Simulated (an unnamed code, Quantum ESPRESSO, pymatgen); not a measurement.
**BaZrO3: relaxed cells against the measured structure**

A determination of BaZrO3 (Journal of Solid State Chemistry 175 170 2003; from the Crystallography Open Database) has the symmetry Pm-3m by its coordinates and, in the standard setting, a = 4.1913 Å; the temperature isn't stated. No second independent entry passed a screen for date, conditions and known doubts. An edge of 4.192 Å at 300 K is reported in arxiv:cond-mat/0602127. The calculations give a static lattice, without the thermal and zero-point expansion that the measured cell holds, so a cell somewhat smaller than measured can be the better one. How near does each level of theory come, and at what cost?

Calculated with the unnamed code; plane-wave DFT, scalar-relativistic, without spin-orbit coupling but for the step that adds it; levels PBE, PBEsol, RPBE, r2SCAN, PBE-D3(BJ), PBE-D4 and r2SCAN+rVV10, program as each step says.

## (1) Starting point

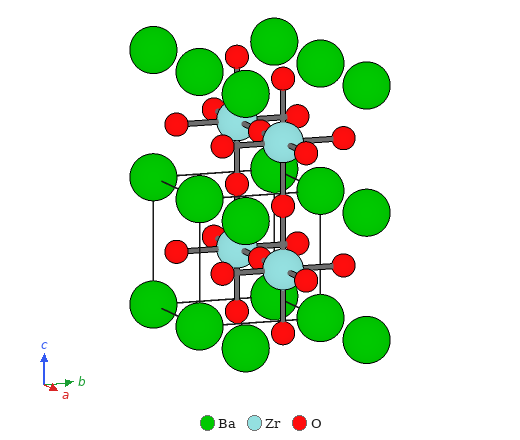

The cell as given, slightly off an axis (barium green, zirconium light teal, oxygen red). 2×1×2 cells are drawn. Some periodic images of atoms are drawn too.

## (2) PBE, the base run

The work starts with PBE at the base settings of this series. The cutoff is 420 eV.

File input.yaml:

```yaml
crystal:
  lattice:
    - [4.19134, 0.0, 0.0]
    - [0.0, 4.19134, 0.0]
    - [0.0, 0.0, 4.19134]
  atoms:
    - { symbol: Ba, position: [0.0, 0.0, 0.0] }
    - { symbol: Zr, position: [0.5, 0.5, 0.5] }
    - { symbol: O, position: [0.0, 0.5, 0.5] }
    - { symbol: O, position: [0.5, 0.0, 0.5] }
    - { symbol: O, position: [0.5, 0.5, 0.0] }
kpoints:
  mp_grid: { grid: [6, 6, 6] }
scf:
  occupations: { method: fermi_dirac, width: 0.05 }
hamiltonian:
  xc: pbe
  pseudopotentials: { kind: paw, paw: { folder: soft_1 } }
relax:
  f_tol: 0.01
  max_steps: 60
  cell: { stress_tol: 0.02 }
output:
  forces: true
  stress: true
  write_density: true
  write_potential: true
  elf: true
  volumetric_format: npy
```

On the command line:

```
> dft run input.yaml --threads 4 --pin off --max-ram 10240MiB --backend cpu --events-out ev --progress --plain --runs-dir out
```

Numbers of over 12 decimals in the logs are rounded to 6 here.

What it wrote:

```text
Engine: dft, aarch64-unknown-linux-gnu
Pseudopotentials: kind: paw
Pseudopotential: Ba, paw, valence charge 10, recommended cutoff 420 eV (normal), soft_1/Ba.paw
Pseudopotential: Zr, paw, valence charge 12, recommended cutoff 420 eV (normal), soft_1/Zr.paw
Pseudopotential: O, paw, valence charge 6, recommended cutoff 420 eV (normal), soft_1/O.paw
Functional definition: PBE
  parameter kappa = 0.804
  parameter beta = 0.066725
  exchange = pbe_x(kappa = kappa, mu = beta*pi^2/3)
  correlation = pbe_c(beta = beta)
Crystal: 5 atoms, lattice volume = 73.631 Å³
Basis set: ecut = 420 eV, 1419 PW (Γ), exchange–correlation on 60×60×60 points (8 copies of the dense FFT grid, shifted against one another)
Bands: 25, of which v1, the nominal top of the filled ones, is band 20 counted from 1 (19 counted from 0)
Symmetry: 48 space group operations
Space group: Pm-3m (ITA 221), of the structure as read, at distance tolerance 4.2e-5 Å
k-points: 20 of 216
Non-local potential: Ba, projectors of the file, l = 0: 3, l = 1: 2, l = 2: 2, l = 3: 2
Non-local potential: Zr, projectors of the file, l = 0: 3, l = 1: 2, l = 2: 2, l = 3: 1
Non-local potential: O, projectors of the file, l = 0: 2, l = 1: 2, l = 2: 1
PAW form: soft (Blöchl's): semilocal exchange-correlation on the pseudo side does not see the compensation charge
PAW one-centre angular grid: Ba, 194 points (default); XC on 64 Gauss nodes
PAW one-centre angular grid: Zr, 590 points (default); XC on 64 Gauss nodes
PAW one-centre angular grid: O, 110 points (default); XC on 64 Gauss nodes
Initial density: superposition of atomic densities (chi_scale 0.1, normalization cell, long waves kept (reshape's long-wave potential 0.00 eV rms))
Initial wavefunctions: pseudopotential atomic-orbital guess
Functional: x = pbe(κ = 0.804, μ = 0.219515), c = pbe(β = 0.066725)
SCF iter   1: F=—  HF=-11844.912478 eV  |F-HF|=—  |Δ(HF+E_count)|=         —  Δρ=4.94e-2  dr2=1.27e0  ethr=3.10e-3  ⟨swp⟩=8.4  Hψ=2741  notcnv=0
preconditioner: auto → Resta (q_TF=auto, 2.464 Å⁻¹)  ε∞=3.9  [insulator: Δε(μ)=2.867 eV  Ē_g=15.195 eV  σ=0.050 eV  W_gap=1.00  n_scr=18 (ndim 8)  ℏωp=26.0 eV  f_vac=0.000  D(μ)=0.00/eV (n_scr^D=0)  ε∞_Penn≈3.9]
SCF iter   2: F=—  HF=-11844.837797 eV  |F-HF|=—  |Δ(HF+E_count)|=   7.47e-2  Δρ=2.31e-2  dr2=3.93e-1  ethr=3.10e-3  ⟨swp⟩=2.5  Hψ=947  notcnv=0  defer=19
SCF iter   3: F=—  HF=-11844.856563 eV  |F-HF|=—  |Δ(HF+E_count)|=   1.88e-2  Δρ=1.31e-2  dr2=8.95e-2  ethr=9.82e-4  ⟨swp⟩=2.9  Hψ=904  notcnv=0  defer=19
SCF iter   4: F=—  HF=-11844.865745 eV  |F-HF|=—  |Δ(HF+E_count)|=   9.18e-3  Δρ=2.12e-3  dr2=2.01e-3  ethr=2.24e-4  ⟨swp⟩=2.2  Hψ=903  notcnv=0  defer=19
SCF iter   5: F=—  HF=-11844.868683 eV  |F-HF|=—  |Δ(HF+E_count)|=   2.94e-3  Δρ=2.73e-4  dr2=5.09e-5  ethr=5.03e-6  ⟨swp⟩=2.0  Hψ=809  notcnv=0  defer=19
SCF iter   6: F=—  HF=-11844.868714 eV  |F-HF|=—  |Δ(HF+E_count)|=   3.06e-5  Δρ=5.98e-5  dr2=2.88e-6  ethr=1.27e-7  ⟨swp⟩=2.0  Hψ=887  notcnv=0  defer=19
SCF iter   7: F=—  HF=-11844.868718 eV  |F-HF|=—  |Δ(HF+E_count)|=   3.51e-6  Δρ=1.59e-5  dr2=1.84e-7  ethr=7.21e-9  ⟨swp⟩=2.1  Hψ=813  notcnv=0  defer=19
SCF iter   8: F=-11844.868718 eV  HF=-11844.868718 eV  |F-HF|=2.30e-9  |Δ(HF+E_count)|=   1.29e-7  Δρ=2.57e-6  dr2=3.60e-9  ethr=2.50e-10  ⟨swp⟩=7.8  Hψ=2975  notcnv=0
SCF 1 converged in 8 iterations: F = -11844.868718 eV  dr2 = 3.60e-9
  greatest PAW one-centre occupation: 0.998 electrons in one spin orbital (limit 2), on the Zr atom at site 1 (counted from 0), in its partial waves of l = 0
relax step   1: F+E_penalty+E_count = -11844.86871768 eV  Δ(F+E_penalty+E_count) = +0.000e0 eV  max|allowed force component| = 1.628e-29 eV/Å  Δτ_max = 0.0000 Å  P = +4.047 GPa  Ω = 73.631 Å³  (8 SCF iters, dr2 threshold 1.00e-7 eV, accepted)
[...]
relax step   2: F+E_penalty+E_count = -11844.88118018 eV  Δ(F+E_penalty+E_count) = -1.246e-2 eV  max|allowed force component| = 2.196e-30 eV/Å  Δτ_max = 0.0000 Å  P = -1.853 GPa  Ω = 76.428 Å³  energy of the carried Pulay correction = -5.067e-3 eV  (5 SCF iters, dr2 threshold 5.00e-7 eV, accepted)
[...]
relax step   3: F+E_penalty+E_count = -11844.88825558 eV  Δ(F+E_penalty+E_count) = -7.075e-3 eV  max|allowed force component| = 6.008e-30 eV/Å  Δτ_max = 0.0000 Å  P = -0.073 GPa  Ω = 75.527 Å³  energy of the carried Pulay correction = -3.455e-3 eV  (5 SCF iters, dr2 threshold 5.00e-7 eV, accepted)
[...]
relax step   4: F+E_penalty+E_count = -11844.88832736 eV  Δ(F+E_penalty+E_count) = -7.178e-5 eV  max|allowed force component| = 4.457e-30 eV/Å  Δτ_max = 0.0000 Å  P = -0.001 GPa  Ω = 75.491 Å³  energy of the carried Pulay correction = -3.392e-3 eV  (4 SCF iters, dr2 threshold 1.32e-8 eV, accepted)
[...]
relax step   5: F+E_penalty+E_count = -11844.89246761 eV  Δ(F+E_penalty+E_count) = -4.140e-3 eV  max|allowed force component| = 9.979e-30 eV/Å  Δτ_max = 0.0000 Å  P = +0.093 GPa  Ω = 75.491 Å³  stress off target by 9.34e-2 GPa  SCF on the basis re-selected at this cell (its energy is not comparable with the rows above)  (6 SCF iters)
[...]
relax step   6: F+E_penalty+E_count = -11844.89240016 eV  Δ(F+E_penalty+E_count) = +6.745e-5 eV  max|allowed force component| = 6.705e-30 eV/Å  Δτ_max = 0.0000 Å  P = +0.002 GPa  Ω = 75.537 Å³  energy of the carried Pulay correction = -8.104e-5 eV  (4 SCF iters, dr2 threshold 2.18e-8 eV, accepted)
[...]
relax step   7: F+E_penalty+E_count = -11844.89249541 eV  Δ(F+E_penalty+E_count) = -9.525e-5 eV  max|allowed force component| = 7.862e-30 eV/Å  Δτ_max = 0.0000 Å  P = +0.002 GPa  Ω = 75.537 Å³  stress off target by 2.50e-3 GPa  SCF on the basis re-selected at this cell (its energy is not comparable with the rows above)  (5 SCF iters)
basis re-selected at this cell: Δ(F+E_penalty+E_count) = -9.525e-5 eV, ΔP = +0.001 GPa vs the last step (what re-selecting the basis moved, of the pressure what is left beyond the Pulay correction that the steps carried, after the strain that the cell walked since its last selection, with what the two solves' SCF thresholds leave and, on support functions, any second-order correction that the steps lacked; it is no m [...]
SCF converged after 5 iterations
Free energy (F): -11844.892495 eV
Harris-Foulkes:  -11844.892495 eV  (|F-HF|=1.46e-11)
Internal energy: -11844.892495 eV  (E = F + TS)
E sigma→0 (E₀):  -11844.892495 eV
Fermi energy:    11.100500 eV
--- Per-component energies (eV) ---
  E_band       = -106.060379
  E_kinetic    = 982.739800
  E_local      = -1965.952688  (includes V_loc(G=0)·N_el)
  E_nonlocal   = 321.505253
  E_hartree    = 704.691334
  E_xc         = -571.109546
  E_vxc        = -589.396900  (∫ρ·V_xc dr)
  E_paw        = -8645.847279  (= ΣΔE_a)
  E_vpaw       = -264.340851  (= ΣTr[D̂ρ^β])
  E_aug_tail   = 0.002291  (compensation charges beyond the density's cutoff)
  E_ewald      = -2670.921660
  E_smearing   = -0.000000  (= −TS)
  E_closure    = -0.000000  (closes the sum)
  Σ components = -11844.892495   (vs F -11844.892495, Δ=0.00e0)
--- Forces (eV/Å), atoms counted from 1 ---
  atom   1  Ba    -0.00000000    -0.00000000     0.00000000
  atom   2  Zr    -0.00000000     0.00000000    -0.00000000
  atom   3  O      0.00000000    -0.00000000     0.00000000
  atom   4  O      0.00000000     0.00000000     0.00000000
  atom   5  O     -0.00000000    -0.00000000     0.00000000
  max |Σ_I F_I| component: 7.76e-30 eV/Å
--- Stress (GPa, compression-positive) ---
        0.002496      -0.000000       0.000000
       -0.000000       0.002496      -0.000000
        0.000000      -0.000000       0.002496
  P = ⅓ Tr σ = 0.0025 GPa (0.025 kbar)
--- Band table (eV; the first three rows and the last of 20) ---
  k-point 0: bands = [... 16 lower, 8.5202, 9.2594, 9.2594, 9.2594, 12.6658, 12.6658, 12.6658, 14.1931, ... 1 higher]
  k-point 1: bands = [... 16 lower, 8.3474, 8.6403, 9.1717, 9.1717, 12.7435, 13.2392, 13.2392, 14.5916, ... 1 higher]
  k-point 2: bands = [... 16 lower, 7.9765, 8.0435, 9.0611, 9.0611, 12.9167, 14.3874, 14.3874, 15.4268, ... 1 higher]
  k-point 19: bands = [... 16 lower, 7.0025, 9.4791, 9.4791, 9.4791, 15.4483, 15.4483, 15.4483, 16.2624, ... 1 higher]
--- Relaxed structure (5 steps of the walk, 5 accepted, 2 SCFs on fresh bases) ---
  F+E_penalty+E_count = -11844.89249541 eV   max|allowed force component| = 7.862e-30 eV/Å   (the final SCF, on the basis selected at the relaxed cell)
  cell:  # Å, volume = 75.5371 Å³
    - [4.227206, 0, 0]
    - [0, 4.227206, 0.0]
    - [0, 0.0, 4.227206]
  atoms:
    - { symbol: Ba, position: [0, 0, 0] }
    - { symbol: Zr, position: [0.5, 0.5, 0.5] }
    - { symbol: O, position: [0, 0.5, 0.5] }
    - { symbol: O, position: [0.5, 0, 0.5] }
    - { symbol: O, position: [0.5, 0.5, 0] }
```

Elapsed: 4.6 s, on 4 threads of Arm Neoverse V2, shared host; peak memory 0.39 GiB.

Relaxation path:

```csv
step,energy less that of the first step (eV),largest force component (eV/Å),pressure (GPa),volume (Å³)
1,0.0000,0.0000,4.05,73.63
2,-0.0125,0.0000,-1.85,76.43
3,-0.0195,0.0000,-0.07,75.53
4,-0.0196,0.0000,0.00,75.49
5*,-0.0238,0.0000,0.09,75.49
6,-0.0237,0.0000,0.00,75.54
7*,-0.0238,0.0000,0.00,75.54
```

Relaxation steps marked * repeat the geometry before them on a plane-wave basis chosen anew for their cell, so energy and pressure can jump there.

Forces are held to the 48 operations that the run works with; a distortion that breaks them can't arise in this run.

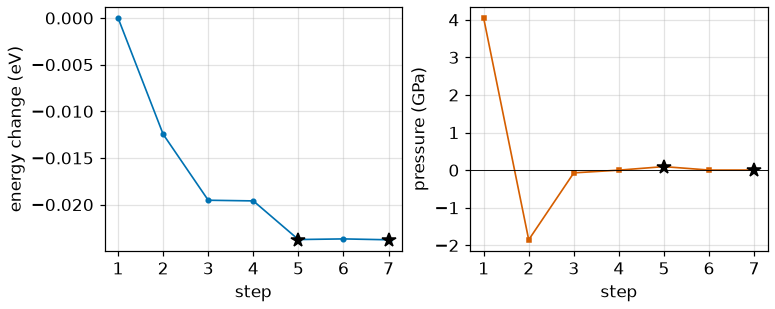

Energy and pressure along the relaxation. Stars mark steps on a basis chosen anew.

```
conventional cell, symmetrised  before  after  change
                         a (Å)   4.191  4.227  +0.9 %
                         b (Å)   4.191  4.227  +0.9 %
                         c (Å)   4.191  4.227  +0.9 %
              volume (Å³/atom)   14.73  15.11  +2.6 %
```

The relaxed structure:

```cif
data_structure
_symmetry_space_group_name_H-M 'P 1'
_symmetry_Int_Tables_number 1
_cell_length_a 4.2272
_cell_length_b 4.2272
_cell_length_c 4.2272
_cell_angle_alpha 90.000
_cell_angle_beta 90.000
_cell_angle_gamma 90.000
_cell_volume 75.54
loop_
_atom_site_label
_atom_site_type_symbol
_atom_site_fract_x
_atom_site_fract_y
_atom_site_fract_z
_atom_site_occupancy
Ba1 Ba 0.00000 0.00000 0.00000 1
Zr2 Zr 0.50000 0.50000 0.50000 1
O3 O 0.00000 0.50000 0.50000 1
O4 O 0.50000 0.00000 0.50000 1
O5 O 0.50000 0.50000 0.00000 1
```

Conventional cell: a = 4.2272 Å (+0.86 %); volume 15.107 Å³ an atom.

PBE: volume error +2.6 %.

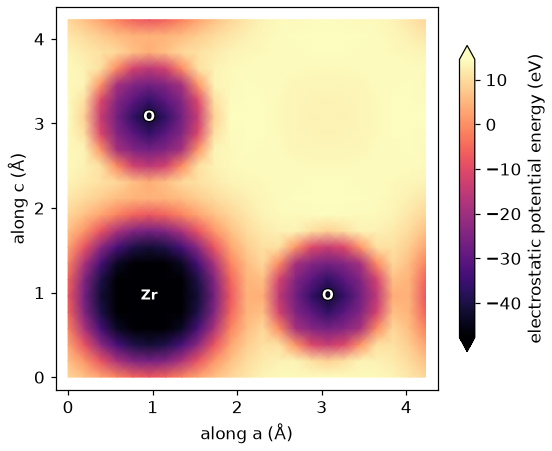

Electrostatic potential energy in the ac plane at fractional y = 0.500, with atoms of Zr and O within 0.2 Å of it. With pseudopotentials it is smooth inside the atoms' cores, unlike the true potential. The map starts off the cell's origin, so that atoms lie inside it.

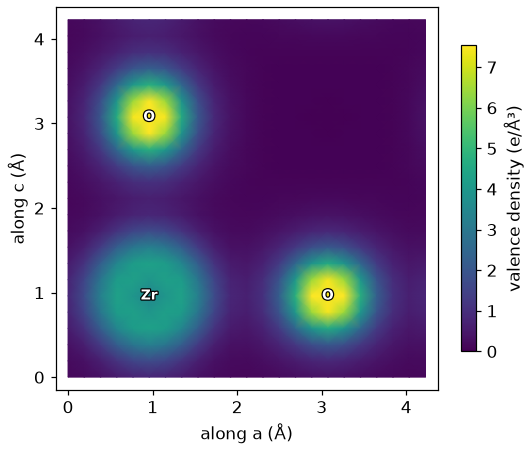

Valence density in the ac plane at fractional y = 0.500, with atoms of Zr and O within 0.2 Å of it. It is the smooth field of the valence electrons, not physical close to the nuclei. The map starts off the cell's origin, so that atoms lie inside it.

## (3) PBEsol

PBEsol was built with lattice constants of solids in mind.

input.yaml, the sections that differ from step 2:

```yaml
hamiltonian:
  xc: pbesol
  pseudopotentials: { kind: paw, paw: { folder: soft_1 }, xc_functional: pbe }
output:
  forces: true
  stress: true
# crystal, kpoints, scf, relax: as in step 2
```

What it wrote:

```text
[...]
Crystal: 5 atoms, lattice volume = 73.631 Å³
Basis set: ecut = 420 eV, 1419 PW (Γ), exchange–correlation on 60×60×60 points (8 copies of the dense FFT grid, shifted against one another)
Bands: 25, of which v1, the nominal top of the filled ones, is band 20 counted from 1 (19 counted from 0)
Symmetry: 48 space group operations
[...]
k-points: 20 of 216
[...]
P = ⅓ Tr σ = -0.0011 GPa (-0.011 kbar)
--- Relaxed structure (4 steps of the walk, 4 accepted, 2 SCFs on fresh bases) ---
[...]
cell:  # Å, volume = 73.0722 Å³
    - [4.180716, 0, 0]
    - [0, 4.180716, 0.0]
    - [0, 0.0, 4.180716]
  atoms:
    - { symbol: Ba, position: [0, 0, 0] }
    - { symbol: Zr, position: [0.5, 0.5, 0.5] }
    - { symbol: O, position: [0, 0.5, 0.5] }
    - { symbol: O, position: [0.5, 0, 0.5] }
    - { symbol: O, position: [0.5, 0.5, 0] }
[key lines of the parts left out:]
SCF converged after 5 iterations
Free energy (F): -11683.175833 eV
Fermi energy:    11.372139 eV
```

Wall time 3.1 s (4 threads); peak memory 0.4 GiB; 11 s of CPU time.

The PAW files were generated with PBE; the program regenerates their frozen core and local potential for this functional.

Conventional cell: a = 4.1807 Å (-0.25 %); volume 14.614 Å³ an atom.

PBEsol: volume error -0.8 %, against +2.6 % for PBE; the edges move by 1.10 % at most.

## (4) RPBE

RPBE strengthens the exchange enhancement, which loosens bonds further than PBE does.

Edit input.yaml of step 3 so:

```diff
@@ -16,4 +16,4 @@
 hamiltonian:
-  xc: pbesol
-  pseudopotentials: { kind: paw, paw: { folder: soft_1 }, xc_functional: pbe }
+  xc: rpbe
+  pseudopotentials: { kind: paw, paw: { folder: soft_1 } }
 relax:
```

What it wrote:

```text
[...]
Crystal: 5 atoms, lattice volume = 73.631 Å³
Basis set: ecut = 420 eV, 1419 PW (Γ), exchange–correlation on 60×60×60 points (8 copies of the dense FFT grid, shifted against one another)
Bands: 25, of which v1, the nominal top of the filled ones, is band 20 counted from 1 (19 counted from 0)
Symmetry: 48 space group operations
[...]
k-points: 20 of 216
[...]
P = ⅓ Tr σ = 0.0052 GPa (0.052 kbar)
--- Relaxed structure (5 steps of the walk, 5 accepted, 2 SCFs on fresh bases) ---
[...]
cell:  # Å, volume = 77.3666 Å³
    - [4.261062, 0, 0]
    - [0, 4.261062, 0.0]
    - [0, 0.0, 4.261062]
  atoms:
    - { symbol: Ba, position: [0, 0, 0] }
    - { symbol: Zr, position: [0.5, 0.5, 0.5] }
    - { symbol: O, position: [0, 0.5, 0.5] }
    - { symbol: O, position: [0.5, 0, 0.5] }
    - { symbol: O, position: [0.5, 0.5, 0] }
[key lines of the parts left out:]
SCF converged after 7 iterations
Free energy (F): -11866.406677 eV
Fermi energy:    10.943427 eV
```

The job ended after 3.7 s (4 threads; peak memory 0.41 GiB).

Conventional cell: a = 4.2611 Å (+1.66 %); volume 15.473 Å³ an atom.

RPBE: volume error +5.1 %, against +2.6 % for PBE; the edges move by 0.80 % at most.

## (5) r2SCAN

One rung up, r2SCAN tells covalent, metallic and weak bonds apart. The cutoff is 500 eV.

Edit input.yaml of step 4 so:

```diff
@@ -16,3 +16,3 @@
 hamiltonian:
-  xc: rpbe
+  xc: r2scan
   pseudopotentials: { kind: paw, paw: { folder: soft_1 } }
```

What it wrote:

```text
[...]
Crystal: 5 atoms, lattice volume = 73.631 Å³
Basis set: ecut = 500 eV, 1863 PW (Γ), exchange–correlation on 128×128×128 points (64 copies of the dense FFT grid, shifted against one another)
Bands: 25, of which v1, the nominal top of the filled ones, is band 20 counted from 1 (19 counted from 0)
Symmetry: 48 space group operations
[...]
k-points: 20 of 216
[...]
--- Relaxed structure (3 steps of the walk, 3 accepted, 1 SCFs on fresh bases) ---
[...]
cell:  # Å, volume = 74.3482 Å³
    - [4.204911, 0, 0]
    - [0, 4.204911, 0]
    - [0, 0, 4.204911]
  atoms:
    - { symbol: Ba, position: [0, 0, 0] }
    - { symbol: Zr, position: [0.500000, 0.500000, 0.500000] }
    - { symbol: O, position: [0, 0.500000, 0.500000] }
    - { symbol: O, position: [0.500000, 0, 0.500000] }
    - { symbol: O, position: [0.500000, 0.500000, 0] }
[key lines of the parts left out:]
SCF converged after 7 iterations
Free energy (F): -11875.590409 eV
Fermi energy:    11.270864 eV
P = ⅓ Tr σ = -0.0141 GPa (-0.141 kbar)
```

The job ended after 4.6 s (4 threads; peak memory 0.55 GiB; 17 s of CPU time).

The PAW files were generated with PBE; the program regenerates their frozen core for this functional.

Conventional cell: a = 4.2049 Å (+0.32 %); volume 14.870 Å³ an atom.

r2SCAN: volume error +1.0 %, against +2.6 % for PBE; the edges move by 0.53 % at most.

## (6) PBE, spin-orbit

Spin-orbit coupling is switched on, with two-component states and the fully relativistic potentials that it needs; it matters most for heavy p elements.

Edit input.yaml of step 5 so:

```diff
@@ -16,4 +16,4 @@
 hamiltonian:
-  xc: r2scan
-  pseudopotentials: { kind: paw, paw: { folder: soft_1 } }
+  xc: pbe
+  pseudopotentials: { kind: paw_fr, paw: { folder: soft_1 } }
 relax:
@@ -25 +25,4 @@
   stress: true
+magnetization:
+  noncollinear: true
+  spin_orbit: true
```

What it wrote:

```text
[...]
non-collinear run that drives no moment, with spin-orbit: no starting moment large enough to seed its density (crystal.atoms[].spin), no starting occupations that ask for one, no magnetisation constraint and no magnetic field, so the semilocal B_xc is pinned to zero
Crystal: 5 atoms, lattice volume = 73.631 Å³
[...]
--- Relaxed structure (5 steps of the walk, 5 accepted, 2 SCFs on fresh bases) ---
[...]
cell:  # Å, volume = 75.5341 Å³
    - [4.227150, 0, 0]
    - [0, 4.227150, 0.0]
    - [0, 0.0, 4.227150]
  atoms:
    - { symbol: Ba, position: [0, 0, 0] }
    - { symbol: Zr, position: [0.5, 0.5, 0.5] }
    - { symbol: O, position: [0, 0.5, 0.5] }
    - { symbol: O, position: [0.5, 0, 0.5] }
    - { symbol: O, position: [0.5, 0.5, 0] }
[key lines of the parts left out:]
SCF converged after 6 iterations
Magnetization: |M| = 0.0000 μB,  M = (+0.0000, +0.0000, +0.0000) μB
Free energy (F): -11850.513216 eV
Fermi energy:    11.095647 eV
P = ⅓ Tr σ = 0.0024 GPa (0.024 kbar)
```

Wall time 16 s (4 threads); peak memory 0.68 GiB; 62 s of CPU time.

Conventional cell: a = 4.2271 Å (+0.86 %); volume 15.107 Å³ an atom.

PBE, spin-orbit: volume error +2.6 %, against +2.6 % for PBE; the edges move by 0.00 % at most.

[end of part 1 of 2]

[Logs are printed without paths, hosts, clocks, repeated set-up lines and the standing remarks that a program may print on its own settings, such as how far it seeks lower states.]

[Hosts, paths, dates, database ids (printed as entryN), source tags and the programs' standing remarks are cut or masked in the printed files.]

[Quantum ESPRESSO's closing line is left out.]

[This study's Quantum ESPRESSO runs used version 7.5.]
